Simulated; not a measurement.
**SiPO (quartet): correlated methods under varied settings**

Aim: run SiPO (quartet) at one geometry under a spread of methods and options, and see what each costs and gives.

Computed with an electronic-structure code, Gaussian basis. Level: the settings change from run to run.

25 further runs of the same task are left out: 5 for a known fault of the program, 8 that didn't finish, 12 set aside as unsound or not needed.

### Step 1. The system

The geometry is a PBE0/def2-TZVP stationary point (not a proven minimum) of the parent state, kept for this charge and spin.

3 atoms, charge 0, spin multiplicity 4.

Atoms are counted from 1 here; the program's logs count them from 0.

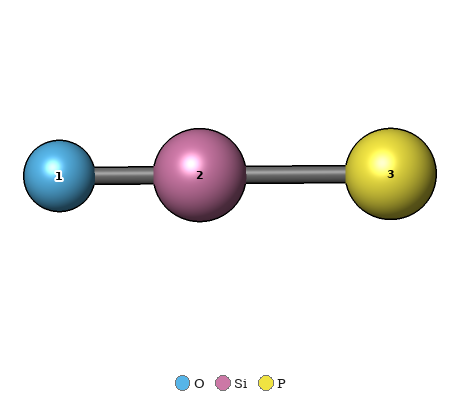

The structure; oxygen blue, silicon pink, phosphorus yellow; atoms are numbered from 1 in the order of the file.

### Step 2. MP2 on ROHF/STO-3G

in.yaml reads:

```yaml
crystal:
  periodic: [false, false, false]
  atoms:
    - {symbol: O, position_ang: [0.000000, 0.000000, 1.693600]}
    - {symbol: Si, position_ang: [0.000000, 0.000000, 0.182000]}
    - {symbol: P, position_ang: [0.000000, 0.000000, -1.875600]}
basis:
  gaussian: {orbitals: STO-3G}
magnetization: {spin_polarized: false, initial_magnetization: 3}
correlation: {method: mp2, electrons: outside_noble_gas}
scf: {lower_state_search: full}
output: {forces: true}
```

The run is started by

```bash
$ dft run in.yaml --threads 1 --pin off --events-out ev --progress --plain --max-ram 2393MiB
```

Standard output, cut to the lines that bear on the results:

```text
Functional definition: HF
  name "HF"
  cite "Fock, Z. Phys. 61, 126 (1930) doi:10.1007/BF01340294"
  parent pbe
[...]
261 factors; integrals over basis functions are off by at most 2.9e-5 eV
[...]
mean field -18942.53557973 eV, -696.1253428433 hartree, gradient 3.7e-6 eV, S^2 3.750000; 23 other end points of the search recorded, 0 dependent functions left out
[...]
11 core orbitals not correlated: weight in the atoms' cores, before any rotation towards them, 0.999 or more for the frozen orbitals, at most 0.000 for the correlated occupied ones
reference -18942.53557973 eV, -696.1253428433 hartree; 9, 6 occupied and 3, 6 virtual orbitals, 261 factors
second order -3.45482467 eV of doubles, -0.04013163 eV of singles
[...]
WARN: the results are in doubt because the forces break the atoms' symmetry
Total energy: -18946.03053603 eV, -696.2537801184 hartree
Atom 0 at     0.000000     0.000000     1.693600 Å, force    -0.000000     6.998584     3.817498 eV/Å
Atom 1 at     0.000000     0.000000     0.182000 Å, force     0.000000   -12.140065     2.521590 eV/Å
Atom 2 at     0.000000     0.000000    -1.875600 Å, force    -0.000000     5.141481    -6.339089 eV/Å
Dipole moment:     0.000000     0.521812    -0.120122 e Å
In doubt: the forces break the atoms' symmetry
```

Run time: 3 s. Hardware: 1 thread of Arm Neoverse V1, shared host.

Mind the lines of doubt at the end of the log.

### Step 3. CASSCF(5,5)/6-31G

in.yaml reads:

```yaml
crystal:
  periodic: [false, false, false]
  atoms:
    - {symbol: O, position_ang: [0.000000, 0.000000, 1.693600]}
    - {symbol: Si, position_ang: [0.000000, 0.000000, 0.182000]}
    - {symbol: P, position_ang: [0.000000, 0.000000, -1.875600]}
basis:
  gaussian: {orbitals: 6-31G}
magnetization: {spin_polarized: false, initial_magnetization: 3}
correlation: {active_space: {window: {electrons: 5, orbitals: 5}}}
scf: {lower_state_search: light}
```

Launched as before.

Standard output, cut to the lines that bear on the results:

```text
Functional definition: HF
  name "HF"
  cite "Fock, Z. Phys. 61, 126 (1930) doi:10.1007/BF01340294"
  parent pbe
[...]
356 factors; integrals over basis functions are off by at most 8.6e-5 eV
[...]
mean field -19163.30975847 eV, -704.2386442660 hartree, gradient 2.7e-6 eV, S^2 3.750000; 19 other end points of the search recorded, 0 dependent functions left out
reference -19163.30975847 eV, -704.2386442660 hartree; 20, 17 occupied and 15, 18 virtual orbitals, 356 factors
state -19164.14694152 eV, -704.2694101754 hartree
Total energy: -19164.14694152 eV, -704.2694101754 hartree
```

Run time: 4.3 s. Hardware: 1 thread of Arm Neoverse V1, shared host.

From the report: 25 determinants; active occupations 1.90, 1.01, 1.00, 1.00, 0.10.

### Step 4. CCSDT on ROHF/6-31G

in.yaml, as its differences from that of step 3:

```diff
@@ -9,3 +9,2 @@
 magnetization: {spin_polarized: false, initial_magnetization: 3}
-correlation: {active_space: {window: {electrons: 5, orbitals: 5}}}
-scf: {lower_state_search: light}
+correlation: {method: ccsdt, electrons: valence}
```

Same command.

Standard output, cut to the lines that bear on the results:

```text
Functional definition: HF
  name "HF"
  cite "Fock, Z. Phys. 61, 126 (1930) doi:10.1007/BF01340294"
  parent pbe
[...]
648 factors; integrals over basis functions are off by at most 4.4e-8 eV
[...]
mean field -19163.30997278 eV, -704.2386521415 hartree, gradient 1.1e-6 eV, S^2 3.750000; 25 other end points of the search recorded, 0 dependent functions left out
[...]
determinant -19163.30997278 eV, -704.2386521415 hartree, with singles and doubles -19169.69514284 eV, -704.4733028132 hartree
determinant -19162.59985556 eV, -704.2125558151 hartree, with singles and doubles -19168.65143290 eV, -704.4349471804 hartree
determinant -19162.10141401 eV, -704.1942384259 hartree, with singles and doubles -19169.84117665 eV, -704.4786694567 hartree
determinant -19162.09407483 eV, -704.1939687163 hartree, with singles and doubles -19169.15814773 eV, -704.4535686072 hartree
[...]
determinant -19160.20229747 eV, -704.1244471804 hartree, with singles and doubles -19166.02468701 eV, -704.3384160496 hartree
determinant -19159.91186806 eV, -704.1137740964 hartree, with singles and doubles -19166.10874433 eV, -704.3415050989 hartree
determinant -19163.30997278 eV, -704.2386521415 hartree, with singles and doubles -19169.70218995 eV, -704.4735617900 hartree
determinant -19162.10141401 eV, -704.1942384259 hartree, with singles and doubles -19169.70399986 eV, -704.4736283029 hartree
[...]
11 core orbitals not correlated: weight in the atoms' cores, before any rotation towards them, 1.000 or more for the frozen orbitals, at most 0.000 for the correlated occupied ones
reference -19163.30997278 eV, -704.2386521415 hartree; 9, 6 occupied and 15, 18 virtual orbitals, 648 factors
second order -6.45270078 eV of doubles, -0.06704897 eV of singles
cycle   1  -5.70919587 eV  change    8.1e-1 eV  update   2.1e-1
[...]
cycle  22  -6.76239042 eV  change   -1.4e-6 eV  update   8.4e-7
Total energy: -19170.07236319 eV, -704.4871654056 hartree
```

Run time: 17 s. Hardware: 1 thread of Arm Neoverse V1, shared host.

From the report: correlation -6.7624 eV; T1 0.036; largest double amplitude 0.07.

### Step 5. CASSCF(5,8)/cc-pVDZ

in.yaml, as its differences from that of step 4:

```diff
@@ -7,4 +7,4 @@
 basis:
-  gaussian: {orbitals: 6-31G}
+  gaussian: {orbitals: cc-pVDZ, point_charges: [{charge: 0.50, position_ang: [4.390, -0.546, -0.635]}]}
 magnetization: {spin_polarized: false, initial_magnetization: 3}
-correlation: {method: ccsdt, electrons: valence}
+correlation: {active_space: {window: {electrons: 5, orbitals: 8}, states: [{multiplicity: 4, weights: [1, 0.5, 0.5]}]}}
```

Same command.

Standard output, cut to the lines that bear on the results:

```text
Functional definition: HF
  name "HF"
  cite "Fock, Z. Phys. 61, 126 (1930) doi:10.1007/BF01340294"
  parent pbe
[...]
892 factors; integrals over basis functions are off by at most 1.3e-7 eV
[...]
mean field -19167.11774861 eV, -704.3785853224 hartree, gradient 2.6e-6 eV, S^2 3.750000; 11 other end points of the search recorded, 0 dependent functions left out
reference -19167.11774861 eV, -704.3785853224 hartree; 20, 17 occupied and 30, 33 virtual orbitals, 892 factors
state -19167.99166223 eV, -704.4107010557 hartree
state -19166.96918030 eV, -704.3731255376 hartree
state -19166.85122338 eV, -704.3687907007 hartree
Total energy: -19167.45093203 eV, -704.3908295874 hartree
```

It took 16 s on 1 thread of Arm Neoverse V1, shared host.

From the report: 560 determinants; active occupations (of the averaged states) 1.93, 1.00, 1.00, 0.51, 0.29, 0.25, 0.01, 0.01.

### Step 6. NEVPT2(11,8)/cc-pVDZ

in.yaml reads:

```yaml
crystal:
  periodic: [false, false, false]
  atoms:
    - {symbol: O, position_ang: [0.000000, 0.000000, 1.693600]}
    - {symbol: Si, position_ang: [0.000000, 0.000000, 0.182000]}
    - {symbol: P, position_ang: [0.000000, 0.000000, -1.875600]}
basis:
  gaussian: {orbitals: cc-pVDZ}
magnetization: {spin_polarized: false, initial_magnetization: 3}
correlation: {method: sc_nevpt2, electrons: outside_noble_gas, active_space: {window: {electrons: 11, orbitals: 8}}}
```

Same command.

Standard output, cut to the lines that bear on the results:

```text
Functional definition: HF
  name "HF"
  cite "Fock, Z. Phys. 61, 126 (1930) doi:10.1007/BF01340294"
  parent pbe
[...]
506 factors; integrals over basis functions are off by at most 7.3e-4 eV
[...]
mean field -19167.15572029 eV, -704.3799807558 hartree, gradient 2.6e-6 eV, S^2 3.750000; 19 other end points of the search recorded, 0 dependent functions left out
reference -19167.15572029 eV, -704.3799807558 hartree; 20, 17 occupied and 30, 33 virtual orbitals, 506 factors
state -19168.20445773 eV, -704.4185211459 hartree
state -19168.20445773 eV, -704.4185211459 hartree; corrected -19176.47042185 eV, -704.7222897246 hartree
Total energy: -19176.47042185 eV, -704.7222897246 hartree
```

It took 9 s on 1 thread of Arm Neoverse V1, shared host.

From the report: 150 determinants; active occupations 1.99, 1.99, 1.99, 1.92, 1.01, 1.01, 1.01, 0.08.

### Step 7. MP2 on UHF/cc-pVDZ

in.yaml reads:

```yaml
crystal:
  periodic: [false, false, false]
  atoms:
    - {symbol: O, position_ang: [0.000000, 0.000000, 1.693600]}
    - {symbol: Si, position_ang: [0.000000, 0.000000, 0.182000]}
    - {symbol: P, position_ang: [0.000000, 0.000000, -1.875600]}
basis:
  gaussian: {orbitals: cc-pVDZ}
magnetization: {spin_polarized: true, initial_magnetization: 3}
hamiltonian: {pseudopotentials: {relativity: scalar}}
correlation: {method: mp2, electrons: outside_noble_gas}
accuracy: high
output: {forces: true}
```

The command is unchanged.

Standard output, cut to the lines that bear on the results:

```text
Functional definition: HF
  name "HF"
  cite "Fock, Z. Phys. 61, 126 (1930) doi:10.1007/BF01340294"
  parent pbe
[...]
966 factors; integrals over basis functions are off by at most 3.9e-9 eV
[...]
mean field -19203.29331155 eV, -705.7080127399 hartree, gradient 2.2e-8 eV, S^2 3.813911; 18 other end points of the search recorded, 0 dependent functions left out
11 core orbitals not correlated: weight in the atoms' cores, before any rotation towards them, 1.000 or more for the frozen orbitals, at most 0.000 for the correlated occupied ones
reference -19203.29331155 eV, -705.7080127399 hartree; 9, 6 occupied and 30, 33 virtual orbitals, 966 factors
second order -9.64140008 eV of doubles, -0.00000000 eV of singles
[...]
Total energy: -19212.93471164 eV, -706.0623276577 hartree
Relativity: scalar
Atom 0 at     0.000000     0.000000     1.693600 Å, force     0.000000     0.000000     2.885660 eV/Å
Atom 1 at     0.000000     0.000000     0.182000 Å, force    -0.000000    -0.000000     3.508349 eV/Å
Atom 2 at     0.000000     0.000000    -1.875600 Å, force     0.000000     0.000000    -6.394008 eV/Å
Dipole moment:     0.000000     0.000000    -0.767253 e Å
```

Run time: 12 s. Hardware: 1 thread of Arm Neoverse V1, shared host.

From the report: ⟨S²⟩ of the determinant 3.814 (pure quartet: 3.75).

### Step 8. NEVPT2(3,8)/cc-pVDZ

in.yaml reads:

```yaml
crystal:
  periodic: [false, false, false]
  atoms:
    - {symbol: O, position_ang: [0.000000, 0.000000, 1.693600]}
    - {symbol: Si, position_ang: [0.000000, 0.000000, 0.182000]}
    - {symbol: P, position_ang: [0.000000, 0.000000, -1.875600]}
basis:
  gaussian: {orbitals: cc-pVDZ}
magnetization: {spin_polarized: false, initial_magnetization: 3}
correlation: {method: sc_nevpt2, electrons: outside_noble_gas, active_space: {window: {electrons: 3, orbitals: 8}, states: [{multiplicity: 4, weights: [0.5, 0.5]}], root: 0}}
accuracy: high
output: {forces: true}
```

Launched as before.

Standard output, cut to the lines that bear on the results:

```text
Functional definition: HF
  name "HF"
  cite "Fock, Z. Phys. 61, 126 (1930) doi:10.1007/BF01340294"
  parent pbe
[...]
966 factors; integrals over basis functions are off by at most 3.7e-9 eV
[...]
mean field -19167.15584907 eV, -704.3799854886 hartree, gradient 1.2e-8 eV, S^2 3.750000; 17 other end points of the search recorded, 0 dependent functions left out
reference -19167.15584907 eV, -704.3799854886 hartree; 20, 17 occupied and 30, 33 virtual orbitals, 966 factors
state -19167.35607781 eV, -704.3873437590 hartree
state -19166.51833922 eV, -704.3565574337 hartree
state -19167.35607781 eV, -704.3873437590 hartree; corrected -19176.94668774 eV, -704.7397921733 hartree
state -19166.51833922 eV, -704.3565574337 hartree; corrected -19175.92396205 eV, -704.7022076974 hartree
state -19165.97386429 eV, -704.3365483491 hartree
state -19165.25635005 eV, -704.3101801872 hartree
state -19165.97386429 eV, -704.3365483491 hartree; corrected -19175.13995609 eV, -704.6733960096 hartree
state -19165.25635005 eV, -704.3101801872 hartree; corrected -19174.18188908 eV, -704.6381876962 hartree
state -19167.35607781 eV, -704.3873437590 hartree; corrected -19176.94668774 eV, -704.7397921733 hartree
state -19166.51833922 eV, -704.3565574337 hartree; corrected -19175.92396205 eV, -704.7022076974 hartree
[...]
Total energy: -19176.94668774 eV, -704.7397921733 hartree
Atom 0 at     0.000000     0.000000     1.693600 Å, force    -0.000000     0.000000     3.181592 eV/Å
Atom 1 at     0.000000     0.000000     0.182000 Å, force     0.000000    -0.000000     3.046442 eV/Å
Atom 2 at     0.000000     0.000000    -1.875600 Å, force     0.000000     0.000000    -6.228033 eV/Å
Dipole moment:    -0.000000     0.000000    -0.683154 e Å
```

It took 37 s on 1 thread of Arm Neoverse V1, shared host.

From the report: 17 determinants; active occupations (of the averaged states) 0.99, 0.99, 0.50, 0.50, 0.00, 0.00, 0.00, 0.00.

### Step 9. CCSD on ROHF/cc-pVDZ

in.yaml reads:

```yaml
crystal:
  periodic: [false, false, false]
  atoms:
    - {symbol: O, position_ang: [0.000000, 0.000000, 1.693600]}
    - {symbol: Si, position_ang: [0.000000, 0.000000, 0.182000]}
    - {symbol: P, position_ang: [0.000000, 0.000000, -1.875600]}
basis:
  gaussian: {orbitals: cc-pVDZ}
magnetization: {spin_polarized: false, initial_magnetization: 3}
correlation: {method: ccsd, electrons: all}
```

Same command.

Standard output, cut to the lines that bear on the results:

```text
Functional definition: HF
  name "HF"
  cite "Fock, Z. Phys. 61, 126 (1930) doi:10.1007/BF01340294"
  parent pbe
[...]
506 factors; integrals over basis functions are off by at most 7.3e-4 eV
[...]
mean field -19167.15572029 eV, -704.3799807558 hartree, gradient 2.6e-6 eV, S^2 3.750000; 23 other end points of the search recorded, 0 dependent functions left out
[...]
determinant -19167.15572029 eV, -704.3799807558 hartree, with singles and doubles -19177.92667023 eV, -704.7758058655 hartree
determinant -19166.42966636 eV, -704.3532987662 hartree, with singles and doubles -19176.94436587 eV, -704.7397068460 hartree
determinant -19165.86717908 eV, -704.3326277398 hartree, with singles and doubles -19177.64656362 eV, -704.7655121372 hartree
determinant -19165.86602697 eV, -704.3325854005 hartree, with singles and doubles -19177.67597613 eV, -704.7665930271 hartree
[...]
determinant -19164.44046835 eV, -704.2801970875 hartree, with singles and doubles -19175.36211771 eV, -704.6815602987 hartree
determinant -19164.29629207 eV, -704.2748987071 hartree, with singles and doubles -19173.98976907 eV, -704.6311274163 hartree
determinant -19163.90535491 eV, -704.2605320312 hartree, with singles and doubles -19174.50055041 eV, -704.6498982843 hartree
determinant -19167.15572029 eV, -704.3799807558 hartree, with singles and doubles -19177.93149919 eV, -704.7759833265 hartree
determinant -19165.86717908 eV, -704.3326277398 hartree, with singles and doubles -19177.80547709 eV, -704.7713520998 hartree
determinant -19165.86602697 eV, -704.3325854005 hartree, with singles and doubles -19177.81001661 eV, -704.7715189241 hartree
reference -19167.15572029 eV, -704.3799807558 hartree; 20, 17 occupied and 30, 33 virtual orbitals, 506 factors
second order -10.29549227 eV of doubles, -0.09198363 eV of singles
cycle   1  -10.77578092 eV  change   -2.0e-6 eV  update   1.9e-6
Total energy: -19177.93150121 eV, -704.7759834005 hartree
```

Wall time 66 s (1 thread of Arm Neoverse V1, shared host); peak memory 0.27 GiB.

From the report: correlation -10.7758 eV; T1 0.022; largest double amplitude 0.05.

### Step 10. BCCD(T) on UHF/cc-pVDZ

in.yaml, as its differences from that of step 9:

```diff
@@ -8,3 +8,5 @@
   gaussian: {orbitals: cc-pVDZ}
-magnetization: {spin_polarized: false, initial_magnetization: 3}
-correlation: {method: ccsd, electrons: all}
+magnetization: {spin_polarized: true, initial_magnetization: 3}
+correlation: {method: bccd_t, electrons: outside_noble_gas}
+accuracy: high
+output: {forces: true}
```

The command is unchanged.

Standard output, cut to the lines that bear on the results:

```text
Functional definition: HF
  name "HF"
  cite "Fock, Z. Phys. 61, 126 (1930) doi:10.1007/BF01340294"
  parent pbe
[...]
966 factors; integrals over basis functions are off by at most 3.7e-9 eV
[...]
mean field -19167.33736129 eV, -704.3866559394 hartree, gradient 2.1e-8 eV, S^2 3.815100; 22 other end points of the search recorded, 0 dependent functions left out
determinant -19167.33736129 eV, -704.3866559394 hartree, with singles and doubles -19177.51992270 eV, -704.7608581695 hartree
determinant -19166.69721366 eV, -704.3631309481 hartree, with singles and doubles -19176.56420762 eV, -704.7257362881 hartree
determinant -19165.68633686 eV, -704.3259819107 hartree, with singles and doubles -19174.95349164 eV, -704.6665435674 hartree
determinant -19165.61552848 eV, -704.3233797510 hartree, with singles and doubles -19174.55179953 eV, -704.6517816546 hartree
[...]
11 core orbitals not correlated: weight in the atoms' cores, before any rotation towards them, 1.000 or more for the frozen orbitals, at most 0.000 for the correlated occupied ones
reference -19167.33736129 eV, -704.3866559394 hartree; 9, 6 occupied and 30, 33 virtual orbitals, 966 factors
second order -9.62974929 eV of doubles, -0.00000000 eV of singles
cycle   1  -10.08640734 eV  change    9.6e-2 eV  update   4.1e-2
[...]
cycle  27  -10.13177126 eV  change    1.1e-9 eV  update   1.7e-9
perturbative correction -0.55470949 eV, -0.0203851977 hartree
[...]
Total energy: -19178.02384204 eV, -704.7793768634 hartree
Atom 0 at     0.000000     0.000000     1.693600 Å, force    -0.000000    -0.000000     3.710151 eV/Å
Atom 1 at     0.000000     0.000000     0.182000 Å, force     0.000000     0.000000     2.735330 eV/Å
Atom 2 at     0.000000     0.000000    -1.875600 Å, force     0.000000    -0.000000    -6.445481 eV/Å
Dipole moment:    -0.000000     0.000000    -0.649888 e Å
```

Run time: 67 s. Hardware: 1 thread of Arm Neoverse V1, shared host; peak memory 0.33 GiB.

From the report: ⟨S²⟩ of the determinant 3.815 (pure quartet: 3.75); correlation -10.6865 eV; largest double amplitude 0.05.

### Step 11. All runs side by side

 † marks a result that the program doubts.

| level | correlated | functions | energy (eV) | time |
| --- | --- | --- | --- | --- |
| MP2 on ROHF/STO-3G † | outside noble gas | 23 | -18946.0305 | 3 s |
| CASSCF(5,5)/6-31G |  | 35 | -19164.1469 | 4.3 s |
| CCSDT on ROHF/6-31G | valence | 35 | -19170.0724 | 17 s |
| CASSCF(5,8)/cc-pVDZ (mean of several states, beside a point charge) |  | 50 | -19167.4509 | 16 s |
| NEVPT2(11,8)/cc-pVDZ | outside noble gas | 50 | -19176.4704 | 9 s |
| MP2 on UHF/cc-pVDZ (relativity set) | outside noble gas | 50 | -19212.9347 | 12 s |
| NEVPT2(3,8)/cc-pVDZ (lowest root of an average) | outside noble gas | 50 | -19176.9467 | 37 s |
| CCSD on ROHF/cc-pVDZ | all | 50 | -19177.9315 | 66 s |
| BCCD(T) on UHF/cc-pVDZ | outside noble gas | 50 | -19178.0238 | 67 s |

### Step 12. Results

| quantity | value |
| --- | --- |
| runs | 9 |
| quickest | MP2 on ROHF/STO-3G †, 3 s |
| slowest | BCCD(T) on UHF/cc-pVDZ, 67 s |

Total energies in different bases, with other cores or another treatment of relativity can't be set against each other. BCCD(T) on UHF/cc-pVDZ took 22 times as long as MP2 on ROHF/STO-3G †; the jobs differ in more than the method.
